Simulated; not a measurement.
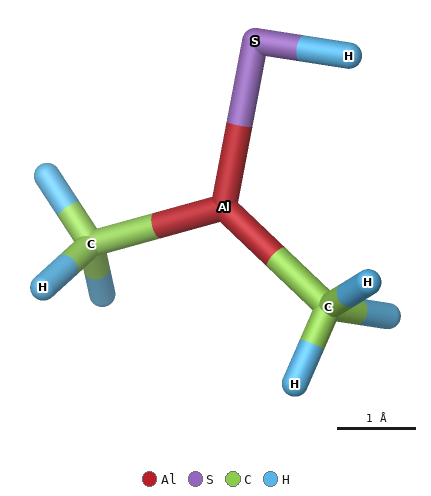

**Figure 1.** The structure (stick view, seen at a tilt). Sticks mark near contacts. Bond lengths as drawn: Al–C 1.95 Å, Al–S 2.20 Å, C–H 1.09 to 1.10 Å and H–S 1.34 Å.

# Run report: C$_{2}$H$_{7}$AlS, single-point calculation

- system: C$_{2}$H$_{7}$AlS
- method: RKS B97M-V/def2-TZVPP

The geometry comes from this level: PBE0-D4/def2-TZVP.

**Input file**
```yaml
crystal:
  periodic: [false, false, false]
  atoms:
    - {symbol: Al, position_ang: [0.421684, 0.147462, 0.197487]}
    - {symbol: S, position_ang: [1.978544, 1.331429, -0.800390]}
    - {symbol: C, position_ang: [-1.174508, 1.052198, 0.858958]}
    - {symbol: C, position_ang: [0.765870, -1.761122, 0.372967]}
    - {symbol: H, position_ang: [1.313724, 2.492951, -0.681535]}
    - {symbol: H, position_ang: [-0.975903, 1.508372, 1.835117]}
    - {symbol: H, position_ang: [-1.500985, 1.855476, 0.193027]}
    - {symbol: H, position_ang: [-2.010122, 0.359373, 0.991168]}
    - {symbol: H, position_ang: [0.691878, -2.078839, 1.418260]}
    - {symbol: H, position_ang: [0.022063, -2.342220, -0.182736]}
    - {symbol: H, position_ang: [1.753880, -2.045690, 0.003965]}
basis:
  gaussian: {orbitals: def2-TZVPP}
hamiltonian: {xc: {name: B97M-V}}
```

Launched with:
```bash
dft run in.yaml --threads 4 --pin off --events-out ev --progress --plain --max-ram 9574MiB
```

**What the program printed**
```
Functional definition: B97M-V
  name "B97M-V"
  cite "Mardirossian & Head-Gordon, J. Chem. Phys. 142, 074111 (2015) doi:10.1063/1.4907719"
  cite "Becke, J. Chem. Phys. 107, 8554 (1997) doi:10.1063/1.475007"
  cite "Vydrov & Van Voorhis, J. Chem. Phys. 133, 244103 (2010) doi:10.1063/1.3521275"
  # Of w^i u^j: cxij and so on, Table III.
  parameter cx00 = 1.000
  parameter cx01 = 1.308
  parameter cx02 = 1.901
  parameter cx10 = 0.416
  parameter cx11 = 3.070
  parameter css00 = 1.000
  parameter css02 = -1.855
  parameter css10 = -5.668
  parameter css32 = -20.497
  parameter css42 = -20.364
  parameter cos00 = 1.000
  parameter cos01 = 1.573
  parameter cos03 = -6.298
  parameter cos10 = 2.535
  parameter cos32 = -6.427
  parameter b = 6.0
  parameter c = 0.01
  gx(w, u) = cx00 + cx01*u + cx02*u^2 + (cx10 + cx11*u)*w
  gss(w, u) = css00 + css02*u^2 + css10*w + (css32*w^3 + css42*w^4)*u^2
  gos(w, u) = cos00 + cos01*u + cos03*u^3 + cos10*w + cos32*w^3*u^2
  exchange = spin_sum(e_x_unif_s*gx(b97_w, b97_u_x))
  correlation = spin_sum(e_c_pw_mod_same_spin*gss(b97_w, b97_u_same))
      + integral(e_c_pw_mod_opposite_spin*gos(b97_w_opposite, b97_u_opposite)) + vv10(b, c)
1326 factors; their error is unknown
mean field evaluation 1: about -19605.9136 eV, gradient 7.6e1 eV
mean field evaluation 2: about -19595.1543 eV, gradient 9.0e1 eV
mean field evaluation 4: about -19619.5122 eV, gradient 5.9e0 eV
mean field evaluation 8: about -19619.5915 eV, gradient 4.3e-1 eV
mean field evaluation 16: about -19619.5917 eV, gradient 4.5e-5 eV
mean field -19619.59174637 eV, -721.0066980422 hartree, gradient 1.9e-5 eV, S^2 0.000000; 0 other end points of the search recorded, 0 dependent functions left out
reference -19619.59181160 eV, -721.0067004392 hartree; 24, 24 occupied and 220, 220 virtual orbitals, 1326 factors
Total energy: -19619.59181160 eV, -721.0067004392 hartree
```

**Summary**

| quantity | value |
| --- | --- |
| outcome | converged |
| total energy | −19619.5918 eV |
| SCF solution under orbital rotations | stable |
| hardware | 4 threads of Arm Neoverse V2, 23 GiB of memory available, shared host |
| wall time | 6.5 s (CPU time 25 s) |
| peak memory | 0.6 GiB |
